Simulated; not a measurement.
# BeS (F-43m): thermal expansion from first principles, part 2 of 2

Wanted: α(T), C_P(T) and B(T) of BeS in the quasi-harmonic approximation.

Experimental results on record:
- heat capacity C_P per formula unit 34.2 J/mol/K and bulk modulus 105 GPa near room temperature (given in “High-Throughput Prediction of Finite-Temperature Properties using the Quasi-Harmonic Approximation”, 2016, arXiv:1603.06924)

DFT RPBE, scalar-relativistic, plane waves, PAW.

So far. Step 2 (A first coarse run): The start is under 4.0 GPa at this level and looks like an insulator or semiconductor on this mesh. Step 4 (Relaxing to small residual forces and stress): The residual pressure is 0.0065 GPa, small enough for phonons. The relaxed cell has a = 4.917 Å (conventional setting).

The database entry behind the starting cell differs from later determinations by our own check (0.1 to 0.3 % short, probably kX units), so it need not match the best structure at ambient conditions.

## (5) Phonons on strained cells

The study relaxes the crystal at several strains, solves the phonons on some of them and minimises the free energy at each temperature (static energy, vibrations, the electrons in a metal, and PV under a set pressure); the q-mesh sets how far the force constants reach.

input.yaml

```yaml
crystal:
  lattice:
    - [0.0, 2.4585412168, 2.4585412168]
    - [2.4585412168, 0.0, 2.4585412168]
    - [2.4585412168, 2.4585412168, 0.0]
  atoms:
    - { symbol: Be, position: [0.0, 0.0, 0.0] }
    - { symbol: S, position: [0.25, 0.25, 0.25] }
kpoints:
  mp_grid: { grid: [8, 8, 8] }
hamiltonian:
  xc: rpbe
scf:
  occupations: { method: fixed }
output:
  eigenvalues: true
phonons:
  method: dfpt
  qmesh: [4, 4, 4]
  temperatures: { t_max: 800.0, t_step: 50 }
  thermal_expansion: {}
```

The run is started by

```bash
dft run input.yaml --threads 4 --pin off --max-ram 8192MiB --backend cpu --events-out ev --progress --plain --runs-dir out
```

Numbers of over 12 decimals in the logs are rounded to 6 here.

The program printed:

```text
Warning: phonons: the dynamical matrix that this run interpolates holds no multipole term above the dipole-dipole one, and a site of this crystal is no centre of inversion, so its interpolated transverse optical and acoustic branches and sound speeds can stay off near Gamma, and the density of states and the thermodynamics with them. What a run solves at a wave vector of phonons.qpoints, Gamma apart, where the deck admits one, is free of this, and under fd what a larger phonons.supercell samples
[...]
Crystal: 2 atoms, lattice volume = 29.721 Å³
Basis set: ecut = 487.2 eV, 725 PW (Γ), exchange–correlation on 54×54×54 points (8 copies of the dense FFT grid, shifted against one another)
Bands: 8, of which v1, the nominal top of the filled ones, is band 4 counted from 1 (3 counted from 0)
Symmetry: 24 space group operations
[...]
k-points: 29 of 512 (time reversal used)
[...]
SCF iter   1: F=—  HF=-1001.310997 eV  |F-HF|=—  |Δ(HF+E_count)|=         —  Δρ=2.25e-3  dr2=1.10e-3  ethr=1.77e-3  ⟨swp⟩=4.6  Hψ=1672  notcnv=0  defer=43
[...]
SCF iter   8: F=-1001.310780 eV  HF=-1001.310780 eV  |F-HF|=4.55e-13  |Δ(HF+E_count)|=  1.18e-11  Δρ=4.07e-8  dr2=6.57e-13  ethr=1.00e-12  ⟨swp⟩=6.2  Hψ=1217  notcnv=0
SCF 1 converged in 8 iterations: F = -1001.310780 eV  dr2 = 6.57e-13
[...]
relax step   1: F+E_penalty+E_count = -1001.31078001 eV  Δ(F+E_penalty+E_count) = +0.000e0 eV  max|allowed force component| = 1.478e-16 eV/Å  Δτ_max = 0.0000 Å  (8 SCF iters, accepted)
SCF converged after 8 iterations
Free energy (F): -1001.310780 eV
[...]
Internal energy: -1001.310780 eV  (E = F + TS)
E sigma→0 (E₀):  -1001.310780 eV
Fermi energy:    4.955679 eV
[...]
--- Stress (GPa, compression-positive) ---
        0.008306       0.000000      -0.000000
       -0.000000       0.008306       0.000000
        0.000000       0.000000       0.008306
  P = ⅓ Tr σ = 0.0083 GPa (0.083 kbar)
--- Band table (eV; the first three rows and the last of 29) ---
[...]
── thermal expansion: 3 new cells, 3 in all ──
thermal expansion: relaxation of cell 2
thermal expansion: relaxation of cell 3
── thermal expansion: 2 new cells, 5 in all ──
thermal expansion: relaxation of cell 4
thermal expansion: lower-state search of cell 4
thermal expansion: phonons of cell 4
thermal expansion: relaxation of cell 5
thermal expansion: phonons of cell 5
── thermal expansion: 5 new cells, 10 in all ──
thermal expansion: relaxation of cell 6
thermal expansion: relaxation of cell 7
thermal expansion: relaxation of cell 8
thermal expansion: relaxation of cell 9
thermal expansion: relaxation of cell 10
thermal expansion: phonons of cell 6
thermal expansion: phonons of cell 7
--- Relaxed structure (1 steps of the walk, 1 accepted, 0 SCFs on fresh bases) ---
  F+E_penalty+E_count = -1001.31078001 eV   max|allowed force component| = 1.478e-16 eV/Å
  atoms:
    - { symbol: Be, position: [0.0, 0.0, 0.0] }
    - { symbol: S, position: [0.250000, 0.250000, 0.250000] }
--- Thermal expansion: 10 cells in 3 rounds, 0 GPa ---
  no lower state was reached at cell 4
  without vibrations: a 3.47701, b 3.47701, c 3.47701 Å, V 29.7237 Å³, B 87.83 GPa
  at 0 K: a 3.48949, b 3.48949, c 3.48949 Å, V 30.0450 Å³, B 85.53 GPa
  zero-point expansion: a +0.359, b +0.359, c +0.359, V +1.081 %
      T/K        a/Å        b/Å        c/Å       V/Å³ | expansion of a, b, c, V (1e-6/K)   | that of V in the mean from 25 °C | C_P, C_V (J/mol K of the cell) | B_T, B_S (GPa)
     0.00    3.48949    3.48949    3.48949    30.0450 |    0.00    0.00    0.00    0.00 |    9.45 |     0.000     0.000 |    85.53    85.53
   100.00    3.48960    3.48960    3.48960    30.0477 |    1.13    1.13    1.13    3.40 |   13.76 |    11.338    11.336 |    85.44    85.46
   200.00    3.49063    3.49063    3.49063    30.0744 |    4.83    4.83    4.83   14.50 |   18.75 |    28.001    27.937 |    84.83    85.03
   298.15    3.49278    3.49278    3.49278    30.1299 |    7.44    7.44    7.44   22.32 |       - |    37.392    37.166 |    83.85    84.36
   350.00    3.49421    3.49421    3.49421    30.1670 |    8.32    8.32    8.32   24.97 |   23.73 |    40.381    40.050 |    83.27    83.96
   450.00    3.49734    3.49734    3.49734    30.2481 |    9.48    9.48    9.48   28.44 |   25.83 |    44.069    43.524 |    82.10    83.12
   550.00    3.50079    3.50079    3.50079    30.3378 |   10.23   10.23   10.23   30.69 |   27.40 |    46.258    45.492 |    80.88    82.24
   650.00    3.50448    3.50448    3.50448    30.4337 |   10.78   10.78   10.78   32.34 |   28.66 |    47.685    46.693 |    79.63    81.32
   750.00    3.50834    3.50834    3.50834    30.5344 |   11.22   11.22   11.22   33.66 |   29.71 |    48.698    47.474 |    78.36    80.38
   800.00    3.51032    3.51032    3.51032    30.5863 |   11.42   11.42   11.42   34.25 |   30.18 |    49.107    47.764 |    77.71    79.90
  the static fit leaves 0.001 meV an atom of the energies and, of the stresses, 0.000 GPa of each cell's largest along a strain (root mean squares over the cells), whose Pulay part it has at -0.006 GPa
  vibrations' free energy: its fit passes through its cells
  the electrons' free energy at temperature is not in it: every band gap is over 0.83 eV
  free energies summed between the sampled wave vectors
  estimated error of the fitted expansion in any direction: up to 0.032e-6/K, at 800 K, with few degrees of freedom (an estimate, not a bound: it was exceeded on models of known expansion)
  by sums over the sampled wave vectors an expansion of the volume parts by up to 0.43e-6/K
  by a static energy of one degree less an expansion of the volume parts by up to 0.01e-6/K
  the FFT grids of the static calculations differ: 25 × 25 × 25, 27 × 27 × 27
  band gaps on the cells' k-points are 3.255 to 3.441 eV
```

It took 2.5 min on 4 threads of Arm Neoverse V2, shared host; peak memory 0.4 GiB; 9.2 min of CPU time.

Numbers from this step:

```
pressure                                         : 0.008306 GPa
volume expansion coefficient at 298 K            : 22.32 1e-6/K
C_P at 298 K                                     : 18.70 J/mol-atom/K
entropy at 298 K                                 : 15.73 J/mol-atom/K
isothermal bulk modulus at 298 K                 : 83.85 GPa
Grüneisen parameter at 298 K                     : 0.9136
volume at 298 K                                  : 15.06 Å³/atom
principal linear expansion coefficients at 298 K : 7.44, 7.44, 7.44 1e-6/K
```

Strained cells of the study; zero-point energy where phonons were solved; the pressures are stresses at a fixed cutoff and can carry an offset from the finite basis. Expansion cells, by row:

| cell | \|a\| (Å) | \|b\| (Å) | \|c\| (Å) | V (Å³/atom) | E - E_lowest (meV/atom) | pressure, compression positive (GPa) | gap (eV) | zero-point energy (meV/atom) |
| --- | --- | --- | --- | --- | --- | --- | --- | --- |
| 1 | 3.477 | 3.477 | 3.477 | 14.86 | 0 | 0.002 | 3.322 | - |
| 2 | 3.505 | 3.505 | 3.505 | 15.22 | 2.277 | -2.005 | 3.373 | - |
| 3 | 3.449 | 3.449 | 3.449 | 14.51 | 2.38 | 2.199 | 3.268 | - |
| 4 | 3.477 | 3.477 | 3.477 | 14.86 | 0 | -0.021 | 3.322 | 72.41 |
| 5 | 3.495 | 3.495 | 3.495 | 15.09 | 0.925 | -1.298 | 3.355 | 71.11 |
| 6 | 3.507 | 3.507 | 3.507 | 15.25 | 2.698 | -2.175 | 3.377 | 70.17 |
| 7 | 3.522 | 3.522 | 3.522 | 15.45 | 6 | -3.173 | 3.403 | 69.06 |
| 8 | 3.443 | 3.443 | 3.443 | 14.43 | 3.672 | 2.758 | 3.255 | - |
| 9 | 3.46 | 3.46 | 3.46 | 14.64 | 0.9 | 1.33 | 3.289 | - |
| 10 | 3.545 | 3.545 | 3.545 | 15.75 | 13.31 | -4.579 | 3.441 | - |

Quasi-harmonic; a, b, c are the run's own cell vectors. Expansion, by row:

| T (K) | a (Å) | b (Å) | c (Å) | alpha (deg) | beta (deg) | gamma (deg) | cell volume (Å³/cell) | alpha_a (1e-6/K) | alpha_b (1e-6/K) | alpha_c (1e-6/K) | alpha_V (1e-6/K) | C_P (J/mol-atom/K) | C_V (J/mol-atom/K) | S (J/mol-atom/K) | B_T (GPa) | B_S (GPa) | Grueneisen | extrapolation | fit error (1e-6/K) |
| --- | --- | --- | --- | --- | --- | --- | --- | --- | --- | --- | --- | --- | --- | --- | --- | --- | --- | --- | --- |
| 0 | 3.489 | 3.489 | 3.489 | 60 | 60 | 60 | 30.05 | 0 | 0 | 0 | 0 | 0 | 0 | 0 | 85.53 | 85.53 | - | 0 | 0 |
| 50 | 3.49 | 3.49 | 3.49 | 60 | 60 | 60 | 30.05 | 0.16 | 0.16 | 0.16 | 0.48 | 1.181 | 1.181 | 0.362 | 85.52 | 85.52 | 0.316 | 0 | 0 |
| 100 | 3.49 | 3.49 | 3.49 | 60 | 60 | 60 | 30.05 | 1.13 | 1.13 | 1.13 | 3.4 | 5.669 | 5.668 | 2.489 | 85.44 | 85.46 | 0.464 | 0 | 0 |
| 150 | 3.49 | 3.49 | 3.49 | 60 | 60 | 60 | 30.06 | 2.96 | 2.96 | 2.96 | 8.88 | 10.25 | 10.24 | 5.673 | 85.21 | 85.29 | 0.668 | 0 | 0 |
| 200 | 3.491 | 3.491 | 3.491 | 60 | 60 | 60 | 30.07 | 4.83 | 4.83 | 4.83 | 14.5 | 14 | 13.97 | 9.16 | 84.83 | 85.03 | 0.797 | 0 | 0.01 |
| 250 | 3.492 | 3.492 | 3.492 | 60 | 60 | 60 | 30.1 | 6.34 | 6.34 | 6.34 | 19.02 | 16.77 | 16.7 | 12.6 | 84.36 | 84.71 | 0.871 | 0 | 0.01 |
| 298.1 | 3.493 | 3.493 | 3.493 | 60 | 60 | 60 | 30.13 | 7.44 | 7.44 | 7.44 | 22.32 | 18.7 | 18.58 | 15.73 | 83.85 | 84.36 | 0.914 | 0 | 0.01 |
| 300 | 3.493 | 3.493 | 3.493 | 60 | 60 | 60 | 30.13 | 7.48 | 7.48 | 7.48 | 22.43 | 18.76 | 18.64 | 15.84 | 83.83 | 84.35 | 0.915 | 0 | 0.01 |
| 350 | 3.494 | 3.494 | 3.494 | 60 | 60 | 60 | 30.17 | 8.32 | 8.32 | 8.32 | 24.97 | 20.19 | 20.02 | 18.85 | 83.27 | 83.96 | 0.943 | 0 | 0.01 |
| 400 | 3.496 | 3.496 | 3.496 | 60 | 60 | 60 | 30.21 | 8.97 | 8.97 | 8.97 | 26.92 | 21.24 | 21.02 | 21.61 | 82.69 | 83.55 | 0.963 | 0 | 0.01 |
| 450 | 3.497 | 3.497 | 3.497 | 60 | 60 | 60 | 30.25 | 9.48 | 9.48 | 9.48 | 28.44 | 22.03 | 21.76 | 24.16 | 82.1 | 83.12 | 0.977 | 0 | 0.01 |
| 500 | 3.499 | 3.499 | 3.499 | 60 | 60 | 60 | 30.29 | 9.89 | 9.89 | 9.89 | 29.67 | 22.65 | 22.32 | 26.52 | 81.49 | 82.69 | 0.988 | 0 | 0.01 |
| 550 | 3.501 | 3.501 | 3.501 | 60 | 60 | 60 | 30.34 | 10.23 | 10.23 | 10.23 | 30.69 | 23.13 | 22.75 | 28.7 | 80.88 | 82.24 | 0.997 | 0 | 0.01 |
| 600 | 3.503 | 3.503 | 3.503 | 60 | 60 | 60 | 30.39 | 10.52 | 10.52 | 10.52 | 31.57 | 23.52 | 23.08 | 30.73 | 80.26 | 81.78 | 1.004 | 0 | 0.01 |
| 650 | 3.504 | 3.504 | 3.504 | 60 | 60 | 60 | 30.43 | 10.78 | 10.78 | 10.78 | 32.34 | 23.84 | 23.35 | 32.63 | 79.63 | 81.32 | 1.011 | 0 | 0.01 |
| 700 | 3.506 | 3.506 | 3.506 | 60 | 60 | 60 | 30.48 | 11.01 | 11.01 | 11.01 | 33.03 | 24.11 | 23.56 | 34.4 | 79 | 80.85 | 1.016 | 0 | 0.01 |
| 750 | 3.508 | 3.508 | 3.508 | 60 | 60 | 60 | 30.53 | 11.22 | 11.22 | 11.22 | 33.66 | 24.35 | 23.74 | 36.08 | 78.36 | 80.38 | 1.022 | 0 | 0.02 |
| 800 | 3.51 | 3.51 | 3.51 | 60 | 60 | 60 | 30.59 | 11.42 | 11.42 | 11.42 | 34.25 | 24.55 | 23.88 | 37.65 | 77.71 | 79.9 | 1.026 | 0 | 0.03 |

The expansion coefficient by temperature; values in 1e-6/K:

| temperature (K) | volume | principal 1 |
| --- | --- | --- |
| 0 | 0 | 0 |
| 50 | 0.48 | 0.16 |
| 100 | 3.4 | 1.13 |
| 150 | 8.88 | 2.96 |
| 200 | 14.5 | 4.83 |
| 250 | 19.0 | 6.34 |
| 298 | 22.3 | 7.44 |
| 300 | 22.4 | 7.48 |
| 350 | 25.0 | 8.32 |
| 400 | 26.9 | 8.97 |
| 450 | 28.4 | 9.48 |
| 500 | 29.7 | 9.89 |
| 550 | 30.7 | 10.2 |
| 600 | 31.6 | 10.5 |
| 650 | 32.3 | 10.8 |
| 700 | 33.0 | 11.0 |
| 750 | 33.7 | 11.2 |
| 800 | 34.2 | 11.4 |

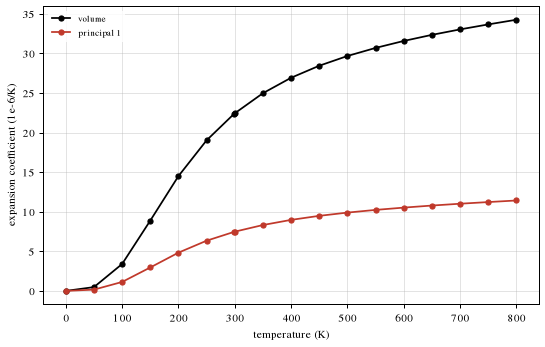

Expansion coefficient, plotted against temperature.

At 298 K the volume expansion is 22.3 × 10⁻⁶/K and B_T is 83.9 GPa. The program raised the cutoff to 487.2 eV by itself: with no cutoff typed, the study takes about 1.16 times the default for its relaxations and scales it with the volume for the phonons.

## (6) What came out

```
settings of these figures                        : RPBE, 487.2 eV, k 8×8×8, q 4×4×4
volume expansion coefficient at 298 K            : 22.32 1e-6/K
C_P at 298 K                                     : 18.70 J/mol-atom/K
entropy at 298 K                                 : 15.73 J/mol-atom/K
isothermal bulk modulus at 298 K                 : 83.85 GPa
Grüneisen parameter at 298 K                     : 0.9136
volume at 298 K                                  : 15.06 Å³/atom
principal linear expansion coefficients at 298 K : 7.44, 7.44, 7.44 1e-6/K
```

**Reading.** Near room temperature BeS expands by 22.3 × 10⁻⁶/K in volume by RPBE, with C_P = 18.7 J/(mol K) per mole of atoms and B_T = 83.9 GPa. C_P at room temperature is 75 % of the classical 3R an atom, so the stiffest modes are still partly frozen out. A measured bulk modulus near room temperature is 105 GPa (arXiv:1603.06924); the calculated 83.9 GPa differs by -20 %. The table does not say whether its value is isothermal or adiabatic. A measured heat capacity per formula unit near room temperature is 34.2 J/mol/K (arXiv:1603.06924); the calculated 37.4 J/mol/K differs by +9 %. The interpolation has no quadrupole term, so branches near the zone centre are less sure, since this crystal has sites that are not centres of inversion. The PAW files were made for PBE and are used here under another functional, for which the program regenerates the frozen cores.

[Logs are printed without paths, hosts, clocks, repeated set-up lines and the standing remarks that a program may print on its own settings, such as how far it seeks lower states.]

[Hosts, paths, dates, database ids (printed as entryN), source tags and the programs' standing remarks are cut or masked in the printed files.]

[A step with changed settings may run another functional than the one named; its input shows which.]
